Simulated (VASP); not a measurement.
# Which magnetic order does Tm take?, part 2 of 3

Is Tm a ferromagnet or an antiferromagnet at this level? The start is a cell from a database of measured crystal structures.

VASP 6.6.1, plane waves and PAW; the level of theory is named at each step.

Still holding for the runs below: The magnetic state follows from one typed start and may not be the lowest. The k-mesh is coarse for a metal.

So far, largest spin moment in the PAW sphere (μB): step 2 (magnetic order, start order fm, signs ++++) 1.23.

## Step 3: Magnetic order, start order AFM 1, signs ++--

This step: PBE, spin-polarised, from moments of both signs; plane waves and PAW (Tm) (VASP 6.6.1).

The input, INCAR:

```
SYSTEM = Tm
PREC = Accurate
ENCUT = 420
EDIFF = 1E-06
NELM = 150
ISMEAR = 1
SIGMA = 0.1
LREAL = .FALSE.
ALGO = Normal
GGA = PE
NBANDS = 64
ISPIN = 2
MAGMOM = 2 2 -2 -2
LASPH = .TRUE.
LMAXMIX = 6
AMIX = 0.2
BMIX = 1E-04
AMIX_MAG = 0.8
BMIX_MAG = 1E-04
LORBIT = 11
LWAVE = .FALSE.
LCHARG = .TRUE.
```

The input, POSCAR:

```
Tm
1.0
    7.0750000000      0.0000000000      0.0000000000
   -1.7687500000      3.0635648659      0.0000000000
    0.0000000000      0.0000000000      5.5546000000
Tm
4
Direct
    0.3333333334      0.3333333333      0.7500000000
    0.8333333334      0.3333333333      0.7500000000
    0.1666666666      0.6666666667      0.2500000000
    0.6666666667      0.6666666667      0.2500000000
```

The input, KPOINTS:

```
Automatic mesh
0
Gamma
6 6 3
0 0 0
```

The projector-augmented-wave data sets are Tm (PBE family, release 64).

Command:

```
> mpirun -np 1 vasp_std
```

The log of the run:

```text
[... set-up lines as in an earlier step ...]
 entering main loop
       N       E                     dE             d eps       ncg     rms          rms(c)
DAV:   1     0.105707843773E+04    0.10571E+04   -0.18570E+04 12296   0.710E+03
DAV:   2     0.294119592553E+03   -0.76296E+03   -0.66956E+03 12872   0.147E+03
DAV:   3     0.537774955698E+02   -0.24034E+03   -0.23014E+03  9936   0.356E+02
DAV:   4     0.188607602960E+01   -0.51891E+02   -0.50064E+02 12800   0.143E+02
DAV:   5    -0.109725063638E+02   -0.12859E+02   -0.12664E+02 15784   0.728E+01    0.212E+02
DAV:   6    -0.145527821728E+02   -0.35803E+01   -0.33767E+01 16320   0.513E+01    0.406E+01
DAV:   7    -0.160122191616E+02   -0.14594E+01   -0.64109E+00 15304   0.423E+01    0.274E+01
DAV:   8    -0.205195786490E+02   -0.45074E+01   -0.34347E+01 12368   0.777E+01    0.823E+01
DAV:   9    -0.192917144145E+02    0.12279E+01   -0.25857E+00 16304   0.207E+01    0.682E+01
DAV:  10    -0.164402114236E+02    0.28515E+01   -0.34823E+00 11928   0.450E+01    0.425E+01
DAV:  11    -0.158055223453E+02    0.63469E+00   -0.16606E+00 14096   0.349E+01    0.260E+01
DAV:  12    -0.159590936335E+02   -0.15357E+00   -0.75173E-01 15824   0.113E+01    0.220E+01
DAV:  13    -0.159498081942E+02    0.92854E-02   -0.12162E-01 15472   0.142E+01    0.153E+01
DAV:  14    -0.158840859979E+02    0.65722E-01   -0.12460E-01 15672   0.155E+01    0.827E+00
DAV:  15    -0.158796678456E+02    0.44182E-02   -0.16895E-01 15968   0.972E+00    0.556E+00
DAV:  16    -0.159075769894E+02   -0.27909E-01   -0.15061E-01 16120   0.721E+00    0.500E+00
DAV:  17    -0.159144892953E+02   -0.69123E-02   -0.43148E-02 16160   0.625E+00    0.462E+00
DAV:  18    -0.159095622856E+02    0.49270E-02   -0.98643E-03 16288   0.323E+00    0.439E+00
DAV:  19    -0.159093603534E+02    0.20193E-03   -0.37799E-03 16344   0.147E+00    0.423E+00
DAV:  20    -0.159048423429E+02    0.45180E-02   -0.56906E-03 14448   0.494E+00    0.403E+00
DAV:  21    -0.158778929252E+02    0.26949E-01   -0.23341E-02 10528   0.169E+01    0.314E+00
DAV:  22    -0.158765847651E+02    0.13082E-02   -0.81912E-02 15400   0.605E+00    0.198E+00
DAV:  23    -0.158830001258E+02   -0.64154E-02   -0.15102E-02 12960   0.904E+00    0.151E+00
DAV:  24    -0.158864364441E+02   -0.34363E-02   -0.82199E-03 16024   0.195E+00    0.123E+00
DAV:  25    -0.158854842536E+02    0.95219E-03   -0.12969E-03 14776   0.218E+00    0.110E+00
DAV:  26    -0.158853113226E+02    0.17293E-03   -0.59199E-03 10384   0.672E+00    0.918E-01
DAV:  27    -0.158852008929E+02    0.11043E-03   -0.23679E-03 15880   0.239E+00    0.488E-01
DAV:  28    -0.158852774372E+02   -0.76544E-04   -0.13495E-03 16216   0.600E-01    0.394E-01
DAV:  29    -0.158853457868E+02   -0.68350E-04   -0.61525E-04 16280   0.143E-01    0.392E-01
DAV:  30    -0.158853530943E+02   -0.73075E-05   -0.50794E-05 15848   0.465E-02    0.399E-01
DAV:  31    -0.158854215611E+02   -0.68467E-04   -0.86562E-05 10880   0.109E+00    0.411E-01
DAV:  32    -0.158853900702E+02    0.31491E-04   -0.17766E-05 10416   0.306E-01    0.402E-01
DAV:  33    -0.158855102144E+02   -0.12014E-03   -0.87519E-05 11280   0.110E+00    0.410E-01
DAV:  34    -0.158854834963E+02    0.26718E-04   -0.25206E-04 12880   0.122E+00    0.457E-01
DAV:  35    -0.158854910987E+02   -0.76024E-05   -0.25174E-04 13696   0.102E+00    0.586E-01
DAV:  36    -0.158855041597E+02   -0.13061E-04   -0.92840E-05 15360   0.358E-01    0.562E-01
DAV:  37    -0.158854970272E+02    0.71326E-05   -0.23114E-05 12776   0.196E-01    0.566E-01
DAV:  38    -0.158854914555E+02    0.55717E-05   -0.30434E-05 12272   0.487E-01    0.527E-01
DAV:  39    -0.158854960937E+02   -0.46382E-05   -0.14777E-05 13744   0.972E-02    0.498E-01
DAV:  40    -0.158855001272E+02   -0.40336E-05   -0.23299E-06  7224   0.148E-01    0.481E-01
DAV:  41    -0.158855011690E+02   -0.10418E-05   -0.14831E-06  5856   0.566E-02    0.456E-01
DAV:  42    -0.158855012476E+02   -0.78599E-07   -0.20950E-06  5776   0.112E-01
   1 F= -.15885501E+02 E0= -.15893089E+02  d E =0.227618E-01  mag=     0.0000
```

Run time: 8.3 min. Hardware: 1 MPI rank of Intel Xeon 6975P-C (Granite Rapids), shared host; peak memory 0.42 GiB.

From OUTCAR (step 3):

```text
 Found     32 irreducible k-points:

   NELECT =      92.0000    total number of electrons

 E-fermi :   2.2539

 spin component 1
 k-point     1 :       0.0000    0.0000    0.0000
  band No.  band energies     occupation
    ...
     43       2.1209      1.03398
     44       2.1346      1.03530
     45       2.1504      1.02835
     46       2.1948      0.91569
     47       2.2160      0.79664
     48       2.3981     -0.03012
     49       2.4268     -0.01730
     50       2.5804     -0.00002
     51       3.5932     -0.00000
     52       4.4860      0.00000
    ...

 k-point     2 :       0.1667   -0.0000    0.0000
  band No.  band energies     occupation
    ...
     43       2.1232      1.03453
     44       2.1336      1.03538
     45       2.1403      1.03408
     46       2.1914      0.93091
     47       2.2156      0.79926
     48       2.3939     -0.03178
     49       2.4372     -0.01319
     50       2.7073     -0.00000
     51       3.4615     -0.00000
     52       4.5659      0.00000
    ...

 k-point     3 :       0.3333    0.0000    0.0000
  band No.  band energies     occupation
    ...
     43       2.1164      1.03264
     44       2.1294      1.03539
     45       2.1344      1.03532
     46       2.1930      0.92377
     47       2.2441      0.58243
     48       2.3793     -0.03533
     49       2.4927     -0.00188
     50       2.9761     -0.00000
     51       3.1258     -0.00000
     52       3.9608     -0.00000
    ...

 k-point     4 :       0.5000    0.0000    0.0000
  band No.  band energies     occupation
    ...
     42       2.0902      1.02136
     43       2.1328      1.03543
     44       2.1328      1.03543
     45       2.1531      1.02592
     46       2.1531      1.02592
     47       2.3410     -0.00611
     48       2.3410     -0.00611
     49       2.7315     -0.00000
     50       2.7315     -0.00000
     51       3.3638     -0.00000
    ...

  Total        1.3234249      1.5279835      3.5384846     -0.1771530      0.0000000     -0.0000000
  in kB       17.6117927     20.3340059     47.0892287     -2.3575058      0.0000000     -0.0000000
  external PRESSURE =      28.3450091 kB  Pullay stress =       0.0000000 kB

 POSITION                                       TOTAL-FORCE (eV/Angst)
 -----------------------------------------------------------------------------------
      1.76875      1.02119      4.16595         0.011326      0.006539      0.000000
      5.30625      1.02119      4.16595         0.011326      0.006539      0.000000
     -0.00000      2.04238      1.38865        -0.011326     -0.006539      0.000000
      3.53750      2.04238      1.38865        -0.011326     -0.006539      0.000000
 -----------------------------------------------------------------------------------
    total drift:                                0.000001      0.000002     -0.000001

  FREE ENERGIE OF THE ION-ELECTRON SYSTEM (eV)
  ---------------------------------------------------
  free  energy   TOTEN  =       -15.8855012476 eV

  energy  without entropy=      -15.9082630525  energy(sigma->0) =      -15.89308852

 total charge
# of ion       s       p       d       f       tot
--------------------------------------------------
    1        2.220   5.939   0.429  12.483  21.072
    2        2.220   5.939   0.429  12.483  21.072
    3        2.220   5.939   0.429  12.483  21.072
    4        2.220   5.939   0.429  12.483  21.072
--------------------------------------------------
tot          8.881  23.755   1.718  49.932  84.286

 magnetization (x)
# of ion       s       p       d       f       tot
--------------------------------------------------
    1        0.003  -0.015   0.015   1.301   1.305
    2        0.003  -0.015   0.015   1.301   1.305
    3       -0.003   0.015  -0.015  -1.301  -1.305
    4       -0.003   0.015  -0.015  -1.301  -1.305
--------------------------------------------------
tot          0.000   0.000   0.000   0.000   0.000

[... 9 parts as in an earlier step ...]

[... 4 further parts left out ...]
```

Numbers from this step:

```yaml
electronic_cycles: 42
free_energy_toten: -15.89 eV
energy_at_zero_smearing: -15.89 eV
fermi_energy: 2.254 eV
```

Spin moment in the PAW sphere by atom:

| atom | spin moment in the PAW sphere (μB) |
| --- | --- |
| Tm1 | 1.30 |
| Tm2 | 1.30 |
| Tm3 | -1.30 |
| Tm4 | -1.30 |

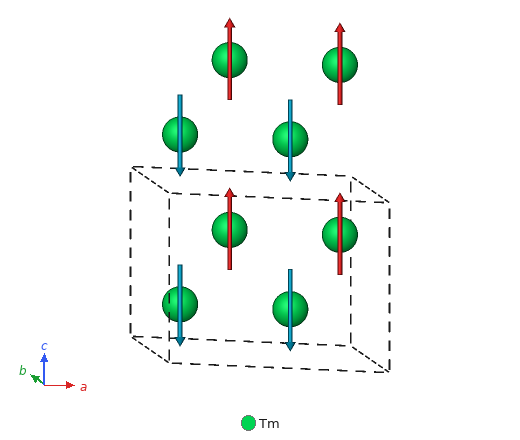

Spin moment in the PAW sphere as arrows, the longest 1.30 μB. Up and down stand for the sign. Arrows give size and sign along the axis of quantisation, drawn up and down the page. The two directions have two colours. 1×1×2 cells are drawn.

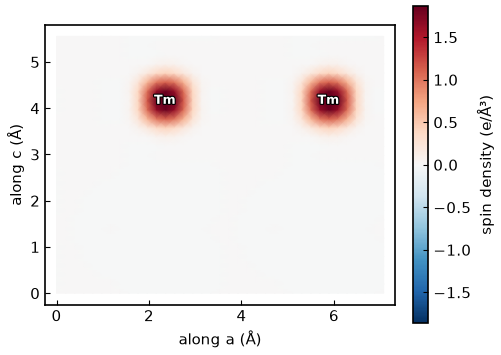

Spin density in the ac plane at fractional y = 0.333, with atoms of Tm within 0.2 Å of it.

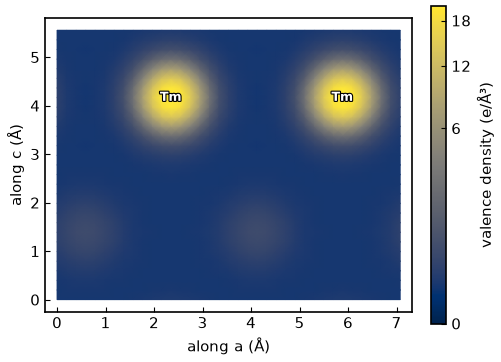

Valence density in the ac plane at fractional y = 0.333, with atoms of Tm within 0.2 Å of it. It is the smooth field of the valence electrons, not physical close to the nuclei. The colour scale is stretched toward low values.

The largest moment at the end is 1.30 μB, and the moments of the cell sum to 0.00 μB.

## Step 4: Magnetic order, start order AFM 2, signs +-+-

Changes to INCAR since step 3:

```diff
@@ -12,3 +12,3 @@
 ISPIN = 2
-MAGMOM = 2 2 -2 -2
+MAGMOM = 2 -2 2 -2
 LASPH = .TRUE.
@@ -21,2 +21,2 @@
 LWAVE = .FALSE.
-LCHARG = .TRUE.
+LCHARG = .FALSE.
```

POSCAR is that of step 3.

KPOINTS is that of step 3.

Command:

```
> mpirun -np 1 vasp_std
```

The log of the run:

```text
[... set-up lines as in an earlier step ...]
 entering main loop
       N       E                     dE             d eps       ncg     rms          rms(c)
DAV:   1     0.105327309794E+04    0.10533E+04   -0.18641E+04 12400   0.710E+03
DAV:   2     0.292586351341E+03   -0.76069E+03   -0.66607E+03 12992   0.145E+03
DAV:   3     0.525909132935E+02   -0.24000E+03   -0.22988E+03  9832   0.346E+02
DAV:   4     0.166880851717E+01   -0.50922E+02   -0.49108E+02 12976   0.142E+02
[...]
DAV:  46    -0.158837792774E+02    0.50517E-05   -0.13973E-05 13232   0.847E-02    0.988E-01
DAV:  47    -0.158837831117E+02   -0.38343E-05   -0.34694E-06  7040   0.600E-02    0.958E-01
DAV:  48    -0.158837838547E+02   -0.74299E-06   -0.11843E-06  5992   0.418E-02
   1 F= -.15883784E+02 E0= -.15890342E+02  d E =0.196739E-01  mag=    -0.0000
```

Wall time 9.8 min (1 MPI rank); peak memory 0.41 GiB.

OUTCAR, selected parts (step 4):

```text
  Total        1.2126472      1.0219278      2.5868179      0.1651678      0.0000000     -0.0000000
  in kB       16.1375927     13.5995489     34.4246970      2.1980104      0.0000000     -0.0000000
  external PRESSURE =      21.3872795 kB  Pullay stress =       0.0000000 kB

 POSITION                                       TOTAL-FORCE (eV/Angst)
 -----------------------------------------------------------------------------------
      1.76875      1.02119      4.16595        -0.018977     -0.010956      0.000000
      5.30625      1.02119      4.16595        -0.018977     -0.010956      0.000000
     -0.00000      2.04238      1.38865         0.018977      0.010956      0.000000
      3.53750      2.04238      1.38865         0.018977      0.010956      0.000000
 -----------------------------------------------------------------------------------
    total drift:                                0.000001      0.000002     -0.000001

  FREE ENERGIE OF THE ION-ELECTRON SYSTEM (eV)
  ---------------------------------------------------
  free  energy   TOTEN  =       -15.8837838547 eV

  energy  without entropy=      -15.9034577621  energy(sigma->0) =      -15.89034182

 magnetization (x)
# of ion       s       p       d       f       tot
--------------------------------------------------
    1        0.004  -0.016   0.015   1.295   1.298
    2       -0.004   0.016  -0.015  -1.295  -1.298
    3        0.004  -0.016   0.015   1.295   1.298
    4       -0.004   0.016  -0.015  -1.295  -1.298
--------------------------------------------------
tot          0.000   0.000   0.000   0.000   0.000

[... 2 parts as in an earlier step ...]

[... 1 further part left out ...]
[key lines of the parts left out:]
E-fermi :   2.2539
```

The largest moment at the end is 1.30 μB, and the moments of the cell sum to 0.00 μB.

## Step 5: Magnetic order, start order AFM 3, signs +--+

Changes to INCAR since step 4:

```diff
@@ -12,3 +12,3 @@
 ISPIN = 2
-MAGMOM = 2 -2 2 -2
+MAGMOM = 2 -2 -2 2
 LASPH = .TRUE.
```

POSCAR is that of step 4.

KPOINTS is that of step 4.

Command:

```
> mpirun -np 1 vasp_std
```

The log of the run:

```text
[... set-up lines as in an earlier step ...]
 entering main loop
       N       E                     dE             d eps       ncg     rms          rms(c)
DAV:   1     0.105752832357E+04    0.10575E+04   -0.18481E+04 12352   0.710E+03
DAV:   2     0.293693436507E+03   -0.76383E+03   -0.67240E+03 12952   0.147E+03
DAV:   3     0.533004648603E+02   -0.24039E+03   -0.23009E+03  9752   0.351E+02
DAV:   4     0.178573872906E+01   -0.51515E+02   -0.49655E+02 13016   0.143E+02
[...]
DAV:  35    -0.158880112451E+02   -0.52078E-05   -0.12716E-05 10760   0.712E-02    0.788E-01
DAV:  36    -0.158880131916E+02   -0.19465E-05   -0.92599E-06 12432   0.265E-02    0.777E-01
DAV:  37    -0.158880140819E+02   -0.89020E-06   -0.50775E-07  5568   0.170E-02
   1 F= -.15888014E+02 E0= -.15896591E+02  d E =0.257304E-01  mag=     0.0000
```

It took 7.8 min on 1 MPI rank; peak memory 0.42 GiB.

Parts of OUTCAR (step 5):

```text
  Total        1.8004680      1.5389343      3.2380943      0.2264949      0.0000000      0.0000000
  in kB       23.9601583     20.4797354     43.0917134      3.0141347      0.0000000      0.0000000
  external PRESSURE =      29.1772023 kB  Pullay stress =       0.0000000 kB

 POSITION                                       TOTAL-FORCE (eV/Angst)
 -----------------------------------------------------------------------------------
      1.76875      1.02119      4.16595        -0.010052     -0.005803     -0.000000
      5.30625      1.02119      4.16595        -0.010052     -0.005803     -0.000000
     -0.00000      2.04238      1.38865         0.010052      0.005803      0.000000
      3.53750      2.04238      1.38865         0.010052      0.005803      0.000000
 -----------------------------------------------------------------------------------
    total drift:                                0.000001      0.000002     -0.000001

  FREE ENERGIE OF THE ION-ELECTRON SYSTEM (eV)
  ---------------------------------------------------
  free  energy   TOTEN  =       -15.8880140819 eV

  energy  without entropy=      -15.9137445279  energy(sigma->0) =      -15.89659090

 magnetization (x)
# of ion       s       p       d       f       tot
--------------------------------------------------
    1        0.005  -0.015   0.018   1.299   1.308
    2       -0.005   0.015  -0.018  -1.299  -1.308
    3       -0.005   0.015  -0.018  -1.299  -1.308
    4        0.005  -0.015   0.018   1.299   1.308
--------------------------------------------------
tot          0.000   0.000   0.000  -0.000  -0.000

[... 2 parts as in an earlier step ...]

[... 1 further part left out ...]
[key lines of the parts left out:]
E-fermi :   2.2584
```

Spin moment in the PAW sphere by atom:

| atom | spin moment in the PAW sphere (μB) |
| --- | --- |
| Tm1 | 1.31 |
| Tm2 | -1.31 |
| Tm3 | -1.31 |
| Tm4 | 1.31 |

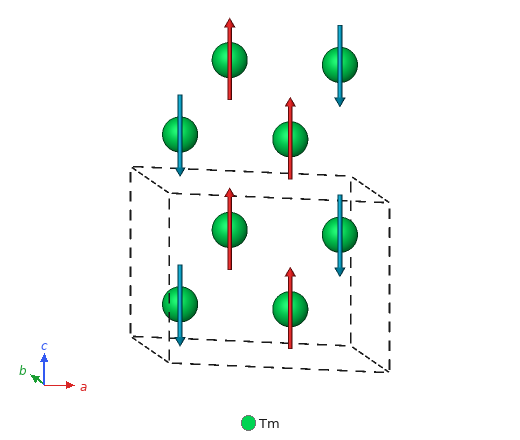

Spin moment in the PAW sphere as arrows, the longest 1.31 μB. Up and down stand for the sign. Arrows give size and sign along the axis of quantisation, drawn up and down the page. The two directions have two colours. 1×1×2 cells are drawn.

The largest moment at the end is 1.31 μB, and the moments of the cell sum to 0.00 μB.

(Part 2 of 3 ends here.)

[Lines on the potential files, build, host, timing and source positions are cut from VASP's logs without a mark.]

[Logs are printed without paths, hosts, clocks, repeated set-up lines and the standing remarks that a program may print on its own settings, such as how far it seeks lower states.]

[Hosts, paths, dates, database ids (printed as entryN), source tags and the programs' standing remarks are cut or masked in the printed files.]

[Runs that stopped without an error message from VASP are left out.]

[In band tables of VASP the shares of atoms and orbitals are scaled to a sum of 1 inside the atoms' spheres.]
